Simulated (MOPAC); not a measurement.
# MNDOD run of C2H5N (SMILES C1CN1)

What is the adiabatic ionisation energy of C2H5N at MNDOD? 

The calculation is run with MOPAC 23.2.5.

3 further runs of the same task are left out: 3 set aside as unsound or not needed.

**The experiment to reproduce.**

From CRC Handbook of Chemistry and Physics, for the gas at 298.15 K: heat of formation 30.2 kcal/mol.

The runs below are set against these values where they give the same quantity.

### Step 1. Starting point

The species is C2H5N (8 atoms), meant as a singlet with charge 0. As SMILES, `C1CN1`. All atoms were displaced at random from a relaxed shape. The run starts from this shape.

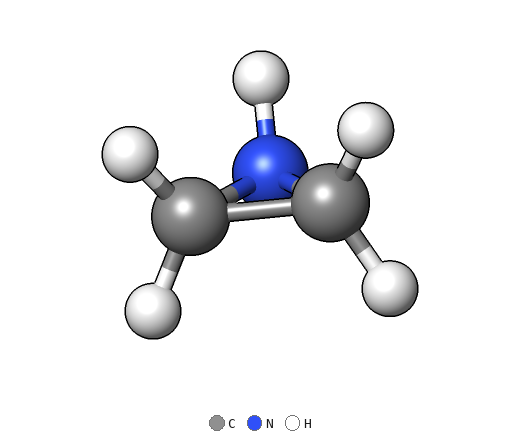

Viewed from a chosen angle; carbon grey, nitrogen blue, hydrogen white.

### Step 2. A structure relaxation at MNDOD

job.mop reads:

```
GRADIENTS PRECISE CYCLES=300 EF DISP GNORM=0.02 MNDOD AUX(PRECISION=6) THREADS=1


C -0.450821 1 0.361506 1 -0.530733 1
C 0.715241 1 0.027108 1 0.332821 1
N -0.623548 1 -0.381847 1 0.683026 1
H -0.516963 1 -0.094633 1 -1.481460 1
H -0.838634 1 1.372331 1 -0.489109 1
H 1.126336 1 0.808148 1 0.990983 1
H 1.419517 1 -0.677506 1 0.004629 1
H -0.822830 1 -1.362845 1 0.528056 1
```

Launch:

```console
$ mopac job.mop
```

job.out:

```text
MOPAC v23.2.5
MNDOD CALCULATION RESULTS
[...]
 *  GNORM      - EXIT WHEN GRADIENT NORM DROPS BELOW 0.020
[...]
           Empirical Formula: C2 H5 N  =     8 atoms
      MOLECULAR POINT GROUP   :   Cs
[...]
 CYCLE:     1 TIME:   0.008 TIME LEFT:  2.00D  GRAD.:   131.934 HEAT:  30.81945
[...]
 CYCLE:    21 TIME:   0.000 TIME LEFT:  2.00D  GRAD.:     0.016 HEAT:  25.09014
[...]
     SCF FIELD WAS ACHIEVED
[...]
                              SUM =         25.09014 KCAL/MOL = FINAL HEAT OF FORMATION
          TOTAL ENERGY            =       -533.02810 EV
          ELECTRONIC ENERGY       =      -1506.61483 EV
          CORE-CORE REPULSION     =        973.58673 EV
          COSMO AREA              =         83.67 SQUARE ANGSTROMS
          COSMO VOLUME            =         65.87 CUBIC ANGSTROMS
          GRADIENT NORM           =          0.01640          =       0.00580 PER ATOM
          IONIZATION POTENTIAL    =         10.683480 EV
          HOMO LUMO ENERGIES (EV) =        -10.683  2.866
          NO. OF FILLED LEVELS    =          9
          MOLECULAR WEIGHT        =         43.0682         POINT GROUP:  Cs
[...]
                             CARTESIAN COORDINATES
   1    C       -0.449293958     0.383648126    -0.543639524
   2    C        0.727773492     0.035627246     0.345020589
   3    N       -0.642110832    -0.396028052     0.698438436
   4    H       -0.563574970    -0.098544446    -1.526147262
   5    H       -0.891196369     1.390653118    -0.544879112
   6    H        1.179477845     0.778449797     1.018454211
   7    H        1.474447145    -0.701136406     0.012512741
   8    H       -0.811062714    -1.376907645     0.538143468
           Empirical Formula: C2 H5 N  =     8 atoms
      MOLECULAR POINT GROUP   :   Cs
[...]
              NET ATOMIC CHARGES AND DIPOLE CONTRIBUTIONS
  ATOM NO.   TYPE          CHARGE      No. of ELECS.   s-Pop       p-Pop
    1          C          -0.015383        4.0154     1.22910     2.78628
    2          C          -0.015383        4.0154     1.22910     2.78628
    3          N          -0.246940        5.2469     1.72016     3.52678
    4          H           0.032787        0.9672     0.96721
    5          H           0.055723        0.9443     0.94428
    6          H           0.055723        0.9443     0.94428
    7          H           0.032791        0.9672     0.96721
    8          H           0.100682        0.8993     0.89932
 DIPOLE           X         Y         Z       TOTAL
 POINT-CHG.     0.569     0.227    -0.665     0.905
 HYBRID         0.343    -0.724    -0.738     1.089
 SUM            0.912    -0.496    -1.403     1.745
[...]
 * JOB ENDED NORMALLY *
[...]
```

Wall time 0.12 s (1 thread of AMD EPYC 7R43 (Zen 3), shared host).

Steps, from the record of the run:

```csv
step,energy from the first frame kept (eV),largest force (eV/Å)
0,0.0000,3.6897
1,-0.1022,3.0590
2,-0.1982,1.0027
3,-0.2199,0.6991
4,-0.2213,0.7922
5,-0.2404,0.3854
6,-0.2413,0.4463
7,-0.2464,0.3157
8,-0.2473,0.1902
9,-0.2477,0.1659
10,-0.2483,0.0459
11,-0.2484,0.0345
12,-0.2484,0.0261
13,-0.2484,0.0122
14,-0.2484,0.0073
15,-0.2484,0.0054
16,-0.2484,0.0072
17,-0.2484,0.0046
18,-0.2484,0.0013
19,-0.2484,0.0007
20,-0.2484,0.0004
```

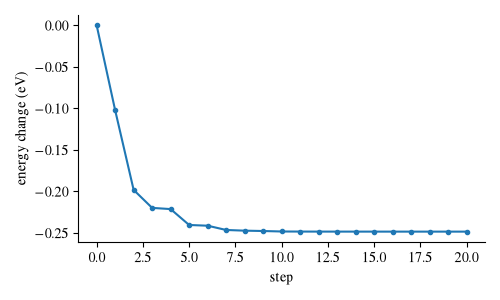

Energy along the run.

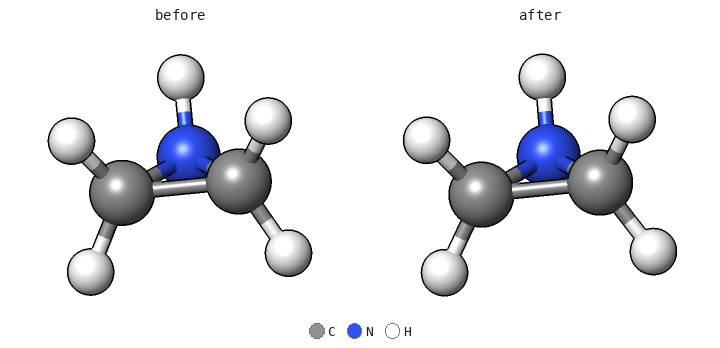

Before and after, at one scale.

After the run. Bond lengths: C1–C2 1.515 Å, C1–N3 1.479 Å, C2–N3 1.479 Å, C1–H4 1.100 Å, C1–H5 1.100 Å, C2–H6 1.100 Å, C2–H7 1.100 Å, N3–H8 1.008 Å. Some angles: C1–C2–N3 59.2°, C2–C1–N3 59.2°, C1–N3–C2 61.6°, C1–C2–H6 121.5°, C1–C2–H7 120.2°, N3–C2–H6 115.5°, N3–C2–H7 120.3°, C2–C1–H4 120.2°, C2–C1–H5 121.5°, N3–C1–H4 120.3°.

### Step 3. The doublet cation: a geometry optimisation at MNDOD

c2h5n.mop reads:

```
MNDOD GNORM=0.05 CYCLES=300 CHARGE=1 DISP UHF AUX(PRECISION=9) THREADS=1
job C2H5N

C -0.449294 1 0.383648 1 -0.543640 1
C 0.727773 1 0.035627 1 0.345021 1
N -0.642111 1 -0.396028 1 0.698438 1
H -0.563575 1 -0.098544 1 -1.526147 1
H -0.891196 1 1.390653 1 -0.544879 1
H 1.179478 1 0.778450 1 1.018454 1
H 1.474447 1 -0.701136 1 0.012513 1
H -0.811063 1 -1.376908 1 0.538143 1
```

Launch:

```console
$ mopac c2h5n.mop
```

c2h5n.out, cut to the lines that bear on the results:

```text
MOPAC v23.2.5
MNDOD CALCULATION RESULTS
[...]
 *  GNORM      - EXIT WHEN GRADIENT NORM DROPS BELOW 0.050
[...]
           Empirical Formula: C2 H5 N  =     8 atoms
      MOLECULAR POINT GROUP   :   Cs
[...]
 CYCLE:     1 TIME:   0.008 TIME LEFT:  2.00D  GRAD.:   111.859 HEAT:  258.6003
[...]
 CYCLE:    28 TIME:   0.000 TIME LEFT:  2.00D  GRAD.:     0.043 HEAT:  244.3261
[...]
     SCF FIELD WAS ACHIEVED
[...]
                              SUM =        244.32615 KCAL/MOL = FINAL HEAT OF FORMATION
          TOTAL ENERGY            =       -523.52132 EV
          ELECTRONIC ENERGY       =      -1490.78830 EV
          CORE-CORE REPULSION     =        967.26698 EV
          COSMO AREA              =         83.07 SQUARE ANGSTROMS
          COSMO VOLUME            =         64.99 CUBIC ANGSTROMS
          GRADIENT NORM           =          0.04333          =       0.01532 PER ATOM
          IONIZATION POTENTIAL    =         18.712644 EV
          ALPHA SOMO LUMO (EV)    =        -18.713 -5.555
          BETA  SOMO LUMO (EV)    =        -19.005 -7.988
          NO. OF ALPHA ELECTRONS  =          9
          NO. OF BETA  ELECTRONS  =          8
          MOLECULAR WEIGHT        =         43.0682         POINT GROUP:  Cs
[...]
                             CARTESIAN COORDINATES
[...]
              NET ATOMIC CHARGES AND DIPOLE CONTRIBUTIONS
  ATOM NO.   TYPE          CHARGE      No. of ELECS.   s-Pop       p-Pop
    1          C           0.094516        3.9055     1.26023     2.64525
    2          C           0.094442        3.9056     1.26023     2.64533
    3          N          -0.027334        5.0273     1.56504     3.46230
    4          H           0.130893        0.8691     0.86911
    5          H           0.139885        0.8601     0.86012
    6          H           0.139904        0.8601     0.86010
    7          H           0.130901        0.8691     0.86910
    8          H           0.296794        0.7032     0.70321
 DIPOLE           X         Y         Z       TOTAL
 POINT-CHG.    -0.104    -0.397    -0.019     0.411
 HYBRID        -0.386    -0.512     0.312     0.713
 SUM           -0.489    -0.910     0.293     1.074
[...]
                    (S**2)  =    0.761100
[...]
 * JOB ENDED NORMALLY *
[...]
```

Run time: 0.14 s. Hardware: 1 thread of AMD EPYC 7R43 (Zen 3), shared host.

The path in brief:

```
step  energy from the first frame kept (eV)  largest force (eV/Å)
   0                                 0.0000                3.5442
   2                                -0.4020                2.2992
   4                                -0.4877                1.3702
   6                                -0.5514                0.7171
   8                                -0.5790                0.3584
  10                                -0.6029                0.3387
  12                                -0.6124                0.2131
  14                                -0.6155                0.0804
  16                                -0.6171                0.0639
  18                                -0.6181                0.0707
  20                                -0.6188                0.0294
  22                                -0.6190                0.0204
  24                                -0.6190                0.0038
  26                                -0.6190                0.0020
  27                                -0.6190                0.0012
```

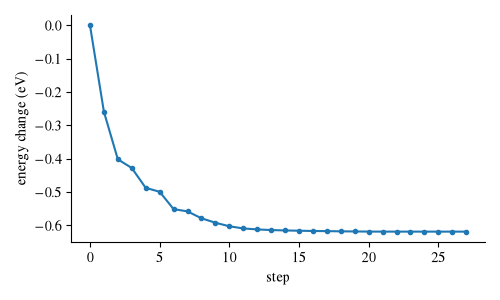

Energy along the run.

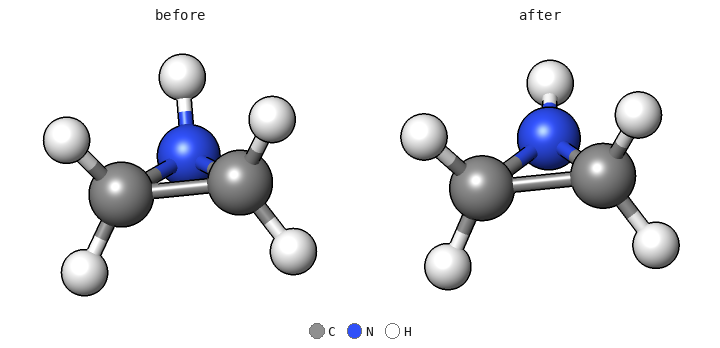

Before and after, at one scale.

After the run. Bond lengths: C1–C2 1.546 Å, C1–N3 1.463 Å, C2–N3 1.463 Å, C1–H4 1.105 Å, C1–H5 1.107 Å, C2–H6 1.107 Å, C2–H7 1.105 Å, N3–H8 1.004 Å. Some angles: C1–C2–N3 58.1°, C2–C1–N3 58.1°, C1–N3–C2 63.8°, C1–C2–H6 120.1°, C1–C2–H7 122.6°, N3–C2–H6 116.8°, N3–C2–H7 117.1°, C2–C1–H4 122.7°, C2–C1–H5 120.2°, N3–C1–H4 117.1°.

### Step 4. Results

At MNDOD:

| quantity | value |
| --- | --- |
| run 1, MNDOD: total energy at the end | -19.58842 Eh |
| run 1, MNDOD: dipole moment | 1.75 D |
| run 1, MNDOD: HOMO energy | -10.68 eV |
| run 1, MNDOD: LUMO energy | 2.87 eV |
| run 1, MNDOD: HOMO–LUMO gap | 13.55 eV |
| run 1, MNDOD: heat of formation | 25.1 kcal/mol |
| doublet cation: total energy at the end | -19.23905 Eh |
| doublet cation: HOMO energy (over α and β) | -18.71 eV |
| doublet cation: LUMO energy (over α and β) | -7.99 eV |
| doublet cation: heat of formation | 244.3 kcal/mol |
| doublet cation: ⟨S²⟩ | 0.761 |
| adiabatic ionisation energy (to the doublet cation, no zero-point term) | 9.507 eV |

In words: The adiabatic ionisation energy (to the doublet cation, no zero-point term) is 9.51 eV (219 kcal/mol). The optimisation (run 1, MNDOD) took 20 steps and changed the energy by -0.248 eV. The measured heat of formation at 298 K is 30.2 kcal/mol (CRC Handbook of Chemistry and Physics); the method is off by -5.1 kcal/mol. The optimisation (doublet cation) took 27 steps and changed the energy by -0.619 eV.
